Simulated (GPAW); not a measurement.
# Cost against accuracy in the optics of NbAuS3 (model structure)

Aim: to see which settings the spectrum of NbAuS3 (model structure) depends on, and what each costs. The structure is a model built here, which may or may not match a known phase. It was built so: All Ag replaced by Au and O replaced by S in the Pm-3m structure of NbAgO3. The cell given below was relaxed beforehand with the unnamed code.

Calculated with GPAW 26.7.0; DFT, revPBE, plane-wave PAW (GPAW data sets), scalar-relativistic, RPA, optical limit.

**1. Starting point**

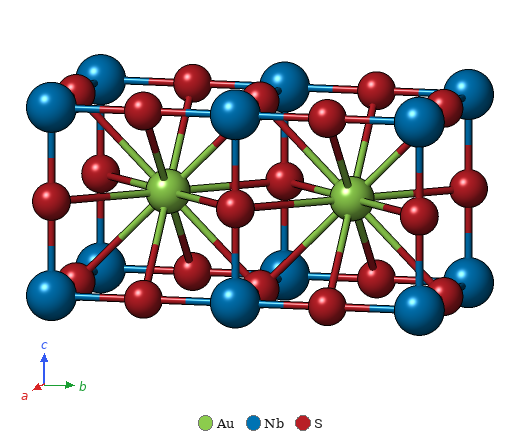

The starting structure, seen slightly off an axis (gold green, niobium blue, sulfur red). 1×2×1 cells are drawn. Some periodic images of atoms are drawn too.

As a file:

```cif
data_structure
_symmetry_space_group_name_H-M 'P 1'
_symmetry_Int_Tables_number 1
_cell_length_a 4.8288
_cell_length_b 4.8288
_cell_length_c 4.8288
_cell_angle_alpha 90.000
_cell_angle_beta 90.000
_cell_angle_gamma 90.000
_cell_volume 112.60
loop_
_atom_site_label
_atom_site_type_symbol
_atom_site_fract_x
_atom_site_fract_y
_atom_site_fract_z
_atom_site_occupancy
Au1 Au 0.50000 0.50000 0.50000 1
Nb2 Nb 0.00000 0.00000 0.00000 1
S3 S 0.00000 0.00000 0.50000 1
S4 S 0.00000 0.50000 0.00000 1
S5 S 0.50000 0.00000 0.00000 1
```

**2. Bands for the response**

At the fixed density, many empty bands are solved on the mesh of the response, since the spectrum sums over them.

This step: DFT, revPBE, plane-wave PAW (GPAW data sets), scalar-relativistic, bands at fixed density (GPAW 26.7.0).

Contents of nscf.py:

```python
from ase.dft.bandgap import bandgap
from gpaw import GPAW, FermiDirac

calc = GPAW('gs.gpw').fixed_density(kpts={'size': (8, 8, 8), 'gamma': True}, nbands=46, convergence={'bands': 40},
                                    occupations=FermiDirac(0.05), txt='nscf.txt')
print('gap (eV)', bandgap(calc, output=None)[0])
print('direct gap (eV)', bandgap(calc, direct=True, output=None)[0])
calc.write('full.gpw', mode='all')
```

Started as:

```bash
$ OMP_NUM_THREADS=1 python nscf.py
```

Numbers of over 12 decimals in the logs are rounded to 6 here.

Output:

```text
Diagonalizing LCAO Hamiltonian
Converting LCAO to pw mode
convergence criteria:
- Maximum integral of absolute [eigenst]ate change: 4e-08 eV^2 / valence electron
maximum number of iterations: 150

SCF iterations
|iter     |      energy | eigst |  dens |
|iter:   1||             | +2.48 |       |
|iter:   2||             | +1.39 |       |
|iter:   3||             | +0.67 |       |
[...]
|iter:  14||             | -6.79 |       |
|iter:  15||             | -7.36 |       |
|iter:  16||             | -7.83c|       |
SCF steps: 16
  __  _  _
 | _ |_)|_||  |
 |__||  | ||/\| - 26.7.0

Versions:
  Python: 3.12.14
  ASE:    3.29.0
  Numpy:  2.5.5
  Scipy:  1.18.1
  Libxc:  7.0.0

Input parameters:
  mode=PW(ecut=450.000000),
  convergence={'bands': 40},
  gpts=array([24, 24, 24]),
  kpts=MonkhorstPack(size=(8, 8, 8), gamma=True),
  maxiter=150,
  nbands=46,
  occupations=Occupations(name='fermi-dirac', width=0.05, fixmagmom=False),
  parallel={},
  xc=XC(name='revPBE')

--- standard output ---
gap (eV) 0.0
direct gap (eV) 0.0
```

It took 77 s on 1 thread of Arm Neoverse V2, shared host; peak memory 0.26 GiB.

**3. Dielectric function, RPA**

Transitions between filled and empty bands, summed over the zone, give the optical response, so mesh, band count and broadening shape it.

The induced potential is part of this response.

This step: DFT, revPBE, plane-wave PAW (GPAW data sets), scalar-relativistic, RPA, optical limit (GPAW 26.7.0).

Contents of df.py:

```python
from gpaw.response.df import DielectricFunction

df = DielectricFunction('full.gpw', frequencies={'type': 'nonlinear', 'domega0': 0.03, 'omega2': 8},
                        ecut=50,
                        eta=0.2,
                        nbands=40,
                        rate=0.1,
                        txt='df.txt')
for direction in ['x']:
    df.get_dielectric_function(xc='RPA', direction=direction, filename=f'df_{direction}.csv')
```

Started as:

```bash
$ OMP_NUM_THREADS=1 python df.py
```

Output:

```text
Using integrator: PointIntegrator
NonLinearFrequencyDescriptor(from 0.000 to 70.275 eV, 506 points)
Nonperiodic BCs:  [False False False]
Using integrator: PointIntegrator
NonLinearFrequencyDescriptor(from 0.000 to 70.275 eV, 506 points)
Nonperiodic BCs:  [False False False]
Using integrator: PointIntegrator

Calculating chi0 body with:
    Ground state adapter containing:
    Number of spins: 1
    Number of kpoints: 512
    Number of irreducible kpoints: 35
    Number of completely occupied states: 18
    Number of partially occupied states: 25

[...]
Integral kind: spectral function wings

Calculating drude chi0 with:
    Number of frequency points:506
    Plasma frequency decay rate: 0.1 eV

    Ground state adapter containing:
    Number of spins: 1
    Number of kpoints: 512
    Number of irreducible kpoints: 35
    Number of completely occupied states: 18
    Number of partially occupied states: 25

Symmetries of q_c:
    Direct symmetries (Uq -> q): 48
    Indirect symmetries (TUq -> q): 0
In total 48 allowed symmetries.

35 groups of equivalent kpoints. 93.1640625% reduction.

Integral kind: intraband
Plasma frequency:
[[3.-0.j 0.-0.j 0.+0.j]
 [0.-0.j 3.-0.j 0.+0.j]
 [0.+0.j 0.+0.j 3.-0.j]]
```

Elapsed: 15 s, on 1 thread; peak memory 0.47 GiB.

The Im ε, E ∥ x has structure finer than the step of the table below, so its rows give means over 0.5 eV, whole bins alone (the curve runs from 0.305 to 11.7 eV). Peaks (eV: height): 2.21: 14.7.

Sum at mesh points, not converged in k. Im ε, E ∥ x against photon energy; means over each step:

| photon energy (eV) | Im ε, E ∥ x |
| --- | --- |
| 1.0 | 24.3 |
| 1.5 | 14.2 |
| 2.0 | 14.0 |
| 2.5 | 11.3 |
| 3.0 | 6.50 |
| 3.5 | 4.70 |
| 4.0 | 5.01 |
| 4.5 | 4.98 |
| 5.0 | 4.07 |
| 5.5 | 4.16 |
| 6.0 | 4.80 |
| 6.5 | 3.84 |
| 7.0 | 3.58 |
| 7.5 | 3.70 |
| 8.0 | 3.15 |
| 8.5 | 2.48 |
| 9.0 | 2.53 |
| 9.5 | 2.38 |
| 10.0 | 1.93 |
| 10.5 | 1.63 |
| 11.0 | 1.40 |

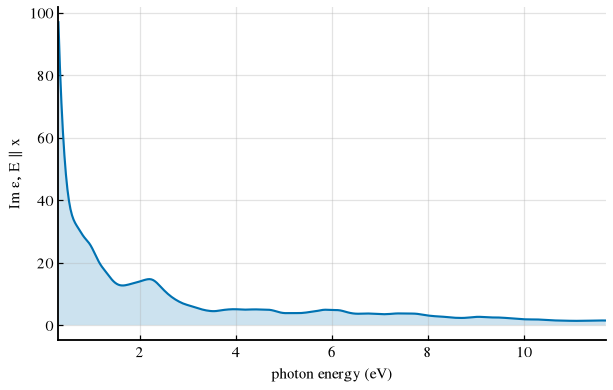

Im ε, E ∥ x against photon energy.

**4. Local-field cutoff, 15 eV**

The size of the dielectric matrix is changed.

Changes to df.py since step 3:

```diff
@@ -3,3 +3,3 @@
 df = DielectricFunction('full.gpw', frequencies={'type': 'nonlinear', 'domega0': 0.03, 'omega2': 8},
-                        ecut=50,
+                        ecut=15,
                         eta=0.2,
```

Started as:

```bash
$ OMP_NUM_THREADS=1 python df.py
```

Output:

```text
Using integrator: PointIntegrator
NonLinearFrequencyDescriptor(from 0.000 to 70.275 eV, 506 points)
Nonperiodic BCs:  [False False False]
Using integrator: PointIntegrator
NonLinearFrequencyDescriptor(from 0.000 to 70.275 eV, 506 points)
Nonperiodic BCs:  [False False False]
Using integrator: PointIntegrator

Calculating chi0 body with:
    Ground state adapter containing:
    Number of spins: 1
    Number of kpoints: 512
    Number of irreducible kpoints: 35
    Number of completely occupied states: 18
    Number of partially occupied states: 25

[...]
Integral kind: spectral function wings

Calculating drude chi0 with:
    Number of frequency points:506
    Plasma frequency decay rate: 0.1 eV

    Ground state adapter containing:
    Number of spins: 1
    Number of kpoints: 512
    Number of irreducible kpoints: 35
    Number of completely occupied states: 18
    Number of partially occupied states: 25

Symmetries of q_c:
    Direct symmetries (Uq -> q): 48
    Indirect symmetries (TUq -> q): 0
In total 48 allowed symmetries.

35 groups of equivalent kpoints. 93.1640625% reduction.

Integral kind: intraband
Plasma frequency:
[[3.-0.j 0.-0.j 0.+0.j]
 [0.-0.j 3.-0.j 0.+0.j]
 [0.+0.j 0.+0.j 3.-0.j]]
```

Run time: 13 s. Hardware: 1 thread; peak memory 0.31 GiB.

The local-field cutoff is low, so local fields may not be converged.

The Im ε has structure finer than the step of the table below, so its rows give means over 1 eV, whole bins alone (the curve runs from 0.305 to 11.7 eV). Peaks (eV: height): base run 2.2: 14.7; local-field cutoff, 15 eV 2.2: 15.2.

The runs together. The Im ε by photon energy; means over each step:

| photon energy (eV) | base run | local-field cutoff, 15 eV |
| --- | --- | --- |
| 1 | 24.7 | 25.0 |
| 2 | 13.5 | 13.9 |
| 3 | 6.84 | 7.04 |
| 4 | 4.92 | 5.05 |
| 5 | 4.25 | 4.36 |
| 6 | 4.49 | 4.78 |
| 7 | 3.64 | 4.24 |
| 8 | 3.15 | 3.69 |
| 9 | 2.47 | 3.00 |
| 10 | 1.98 | 2.17 |
| 11 | 1.44 | 1.75 |

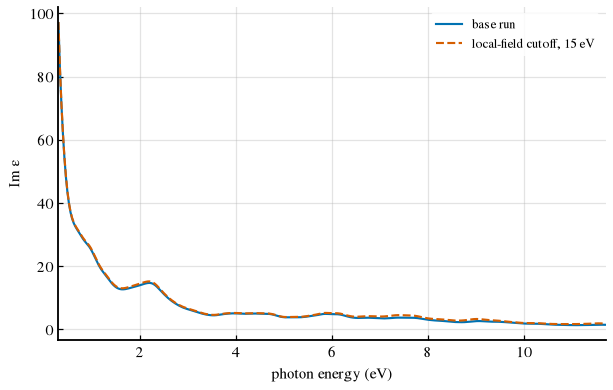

Im ε against photon energy.

**5. ALDA kernel**

The adiabatic LDA kernel adds short-range exchange and correlation to the response; in crystals it binds no excitons.

This step: DFT, revPBE, plane-wave PAW (GPAW data sets), scalar-relativistic, linear-response TDDFT with the ALDA kernel, optical limit (GPAW 26.7.0).

Contents of df.py:

```python
from gpaw.response.df import DielectricFunction

df = DielectricFunction('full.gpw', frequencies={'type': 'nonlinear', 'domega0': 0.03, 'omega2': 8},
                        ecut=50,
                        eta=0.2,
                        nbands=40,
                        rate=0.1,
                        txt='df.txt')
for direction in ['x']:
    df.get_dielectric_function(xc='ALDA', direction=direction, filename=f'df_{direction}.csv')
```

Started as:

```bash
$ OMP_NUM_THREADS=1 python df.py
```

Output:

```text
Using integrator: PointIntegrator
NonLinearFrequencyDescriptor(from 0.000 to 70.275 eV, 506 points)
Nonperiodic BCs:  [False False False]
Using integrator: PointIntegrator
NonLinearFrequencyDescriptor(from 0.000 to 70.275 eV, 506 points)
Nonperiodic BCs:  [False False False]
Using integrator: PointIntegrator

Calculating chi0 body with:
    Ground state adapter containing:
    Number of spins: 1
    Number of kpoints: 512
    Number of irreducible kpoints: 35
    Number of completely occupied states: 18
    Number of partially occupied states: 25

[...]
Integral kind: spectral function wings

Calculating drude chi0 with:
    Number of frequency points:506
    Plasma frequency decay rate: 0.1 eV

    Ground state adapter containing:
    Number of spins: 1
    Number of kpoints: 512
    Number of irreducible kpoints: 35
    Number of completely occupied states: 18
    Number of partially occupied states: 25

Symmetries of q_c:
    Direct symmetries (Uq -> q): 48
    Indirect symmetries (TUq -> q): 0
In total 48 allowed symmetries.

35 groups of equivalent kpoints. 93.1640625% reduction.

Integral kind: intraband
Plasma frequency:
[[3.-0.j 0.-0.j 0.+0.j]
 [0.-0.j 3.-0.j 0.+0.j]
 [0.+0.j 0.+0.j 3.-0.j]]
```

Run time: 21 s. Hardware: 1 thread; peak memory 1.2 GiB.

The Im ε has structure finer than the step of the table below, so its rows give means over 0.5 eV, whole bins alone (the curve runs from 0.305 to 11.7 eV). Peaks (eV: height): base run 2.21: 14.7; ALDA kernel 2.21: 14.9.

The runs together. Im ε against photon energy; means over each step:

| photon energy (eV) | base run | ALDA kernel |
| --- | --- | --- |
| 1.0 | 24.3 | 24.5 |
| 1.5 | 14.2 | 14.3 |
| 2.0 | 14.0 | 14.1 |
| 2.5 | 11.3 | 11.4 |
| 3.0 | 6.50 | 6.56 |
| 3.5 | 4.70 | 4.75 |
| 4.0 | 5.01 | 5.07 |
| 4.5 | 4.98 | 5.02 |
| 5.0 | 4.07 | 4.08 |
| 5.5 | 4.16 | 4.19 |
| 6.0 | 4.80 | 4.84 |
| 6.5 | 3.84 | 3.90 |
| 7.0 | 3.58 | 3.72 |
| 7.5 | 3.70 | 3.90 |
| 8.0 | 3.15 | 3.29 |
| 8.5 | 2.48 | 2.63 |
| 9.0 | 2.53 | 2.75 |
| 9.5 | 2.38 | 2.52 |
| 10.0 | 1.93 | 1.98 |
| 10.5 | 1.63 | 1.69 |
| 11.0 | 1.40 | 1.49 |

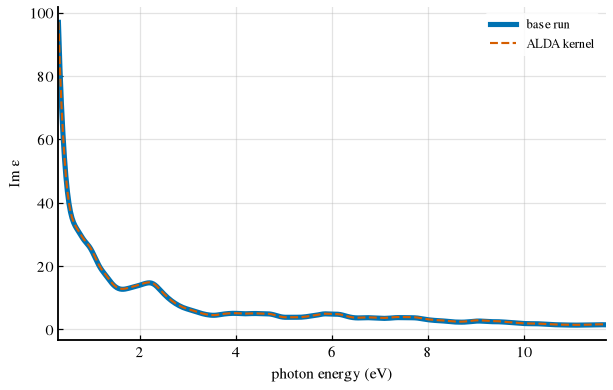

Im ε against photon energy.

**6. A changed input**

In this try the input is made faulty on purpose, to show what that does.

This step: DFT, revPBE, plane-wave PAW (GPAW data sets), scalar-relativistic, RPA, optical limit (GPAW 26.7.0).

Contents of df.py:

```python
from gpaw.response.df import DielectricFunction

df = DielectricFunction('full.gpw', frequencies={'type': 'nonlinear', 'domega0': 0.03, 'omega2': 8},
                        ecut=1,
                        eta=0.2,
                        nbands=40,
                        rate=0.1,
                        txt='df.txt')
for direction in ['x']:
    df.get_dielectric_function(xc='RPA', direction=direction, filename=f'df_{direction}.csv')
```

Started as:

```bash
$ OMP_NUM_THREADS=1 python df.py
```

Output:

```text
Using integrator: PointIntegrator
NonLinearFrequencyDescriptor(from 0.000 to 70.275 eV, 506 points)
Nonperiodic BCs:  [False False False]
Using integrator: PointIntegrator
NonLinearFrequencyDescriptor(from 0.000 to 70.275 eV, 506 points)
Nonperiodic BCs:  [False False False]
Using integrator: PointIntegrator

Calculating chi0 body with:
    Ground state adapter containing:
    Number of spins: 1
    Number of kpoints: 512
    Number of irreducible kpoints: 35
    Number of completely occupied states: 18
    Number of partially occupied states: 25

    Linear response parametrization:
    q_c: [0.0, 0.0, 0.0]
    Number of frequency points: 506
    Planewave cutoff: 1.0
    Number of bands: 40
    Number of planewaves: 1
    Broadening (eta): 0.2

Integrating chi0 body.

Symmetries of q_c:
    Direct symmetries (Uq -> q): 48
    Indirect symmetries (TUq -> q): 0
In total 48 allowed symmetries.

35 groups of equivalent kpoints. 93.1640625% reduction.

Integral kind: spectral function

Calculating chi0 optical extensions with:
    Ground state adapter containing:
    Number of spins: 1
    Number of kpoints: 512
    Number of irreducible kpoints: 35
    Number of completely occupied states: 18
    Number of partially occupied states: 25

    Linear response parametrization:
    Number of frequency points: 506
    Planewave cutoff: 1.0
    Number of bands: 40
    Number of planewaves: 1
    Broadening (eta): 0.2
Integrating chi0 head and wings.

Symmetries of q_c:
    Direct symmetries (Uq -> q): 48
    Indirect symmetries (TUq -> q): 0
In total 48 allowed symmetries.

35 groups of equivalent kpoints. 93.1640625% reduction.

Integral kind: spectral function wings

Calculating drude chi0 with:
    Number of frequency points:506
    Plasma frequency decay rate: 0.1 eV

    Ground state adapter containing:
    Number of spins: 1
    Number of kpoints: 512
    Number of irreducible kpoints: 35
    Number of completely occupied states: 18
    Number of partially occupied states: 25

Symmetries of q_c:
    Direct symmetries (Uq -> q): 48
    Indirect symmetries (TUq -> q): 0
In total 48 allowed symmetries.

35 groups of equivalent kpoints. 93.1640625% reduction.

Integral kind: intraband
Plasma frequency:
[[3.-0.j 0.-0.j 0.+0.j]
 [0.-0.j 3.-0.j 0.+0.j]
 [0.+0.j 0.+0.j 3.-0.j]]
```

It took 13 s on 1 thread; peak memory 0.3 GiB.

The run finished. A setting was moved off its sound value on purpose, so it serves as a test and not as the result.

The fault put into the input: a local-field cutoff so low that hardly any G vector is left.

The base run's input doesn't have this fault.

The Im ε has structure finer than the step of the table below, so its rows give means over 0.5 eV, whole bins alone (the curve runs from 0.305 to 11.7 eV). Peaks (eV: height): sound run 2.21: 14.7; this run 2.17: 15.3.

The runs together. The Im ε by photon energy; means over each step:

| photon energy (eV) | sound run | this run |
| --- | --- | --- |
| 1.0 | 24.3 | 25.1 |
| 1.5 | 14.2 | 14.7 |
| 2.0 | 14.0 | 14.6 |
| 2.5 | 11.3 | 11.6 |
| 3.0 | 6.50 | 6.67 |
| 3.5 | 4.70 | 4.85 |
| 4.0 | 5.01 | 5.14 |
| 4.5 | 4.98 | 5.03 |
| 5.0 | 4.07 | 4.01 |
| 5.5 | 4.16 | 4.15 |
| 6.0 | 4.80 | 4.84 |
| 6.5 | 3.84 | 4.05 |
| 7.0 | 3.58 | 4.12 |
| 7.5 | 3.70 | 4.42 |
| 8.0 | 3.15 | 3.54 |
| 8.5 | 2.48 | 2.77 |
| 9.0 | 2.53 | 2.84 |
| 9.5 | 2.38 | 2.46 |
| 10.0 | 1.93 | 2.11 |
| 10.5 | 1.63 | 1.84 |
| 11.0 | 1.40 | 1.65 |

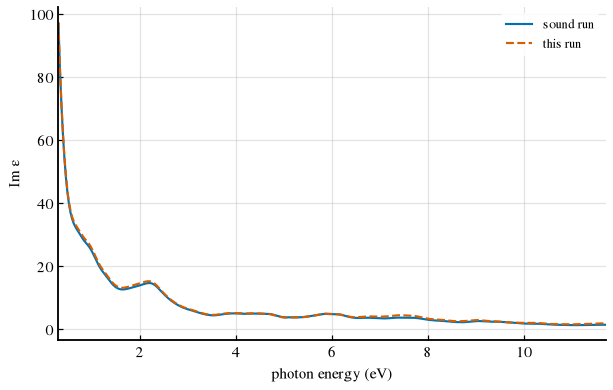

Im ε against photon energy.

**7. Fewer bands**

Transitions reach only as high as the empty bands summed, and the bands left out also lower the static response.

Changes to df.py since step 6:

```diff
@@ -3,5 +3,5 @@
 df = DielectricFunction('full.gpw', frequencies={'type': 'nonlinear', 'domega0': 0.03, 'omega2': 8},
-                        ecut=1,
+                        ecut=50,
                         eta=0.2,
-                        nbands=40,
+                        nbands=27,
                         rate=0.1,
```

Started as:

```bash
$ OMP_NUM_THREADS=1 python df.py
```

Output:

```text
Using integrator: PointIntegrator
NonLinearFrequencyDescriptor(from 0.000 to 63.145 eV, 494 points)
Nonperiodic BCs:  [False False False]
Using integrator: PointIntegrator
NonLinearFrequencyDescriptor(from 0.000 to 63.145 eV, 494 points)
Nonperiodic BCs:  [False False False]
Using integrator: PointIntegrator

Calculating chi0 body with:
    Ground state adapter containing:
    Number of spins: 1
    Number of kpoints: 512
    Number of irreducible kpoints: 35
    Number of completely occupied states: 18
    Number of partially occupied states: 25

[...]
Integral kind: spectral function wings

Calculating drude chi0 with:
    Number of frequency points:494
    Plasma frequency decay rate: 0.1 eV

    Ground state adapter containing:
    Number of spins: 1
    Number of kpoints: 512
    Number of irreducible kpoints: 35
    Number of completely occupied states: 18
    Number of partially occupied states: 25

Symmetries of q_c:
    Direct symmetries (Uq -> q): 48
    Indirect symmetries (TUq -> q): 0
In total 48 allowed symmetries.

35 groups of equivalent kpoints. 93.1640625% reduction.

Integral kind: intraband
Plasma frequency:
[[3.-0.j 0.-0.j 0.+0.j]
 [0.-0.j 3.-0.j 0.+0.j]
 [0.+0.j 0.+0.j 3.-0.j]]
```

Elapsed: 10 s, on 1 thread; peak memory 0.46 GiB.

The runs together. Im ε against photon energy; read off at these points:

| photon energy (eV) | base run | fewer bands |
| --- | --- | --- |
| 1.0 | 24.8 | 24.6 |
| 2.0 | 14.0 | 13.9 |
| 2.2 | 14.7 | 14.8 |
| 3.0 | 6.41 | 6.48 |
| 4.0 | 5.09 | - |
| 5.0 | 3.89 | - |
| 5.9 | 4.91 | - |
| 6.0 | 4.83 | - |
| 7.0 | 3.53 | - |
| 8.0 | 3.10 | - |
| 9.0 | 2.62 | - |
| 10.0 | 1.89 | - |
| 11.0 | 1.38 | - |

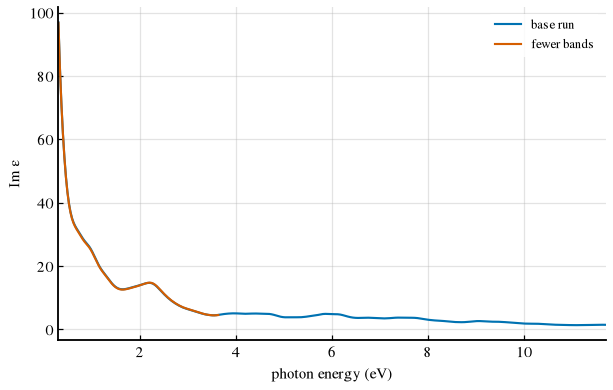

Im ε against photon energy.

The Im ε (base run) has a distinct peak at 2.21 eV. 

**8. Outcome**

**Reading.** The carriers' damping of 0.1 eV is typed, not computed; it shapes the response at the lowest energies. The run has no spin polarisation; magnetic order or correlation, untested here, could change the spectrum. Spin-orbit coupling is left out although heavy atoms are present. The curves end at 12 eV, about where the summed bands run out. In this version of GPAW the matrix elements of the optical limit are incomplete, which can lower ε − 1 by up to a tenth where first-row anions or d states rule, and shift it by more in d metals. GPAW's carrier term has the form −ωp²/(ω + i·rate)², which damps like twice the rate and fails at low energy, so the curves leave the lowest energies out. In the base run the sum runs over mesh points 0.16 Å⁻¹ apart with no interpolation, so peaks are partly noise of the mesh, and the Drude plasma energy, a sum over the Fermi surface, isn't converged.

[Machine, clock and banner lines and Python warnings are left out of the logs.]

[Logs are printed without paths, hosts, clocks, repeated set-up lines and the standing remarks that a program may print on its own settings, such as how far it seeks lower states.]

[Hosts, paths, dates, database ids (printed as entryN), source tags and the programs' standing remarks are cut or masked in the printed files.]
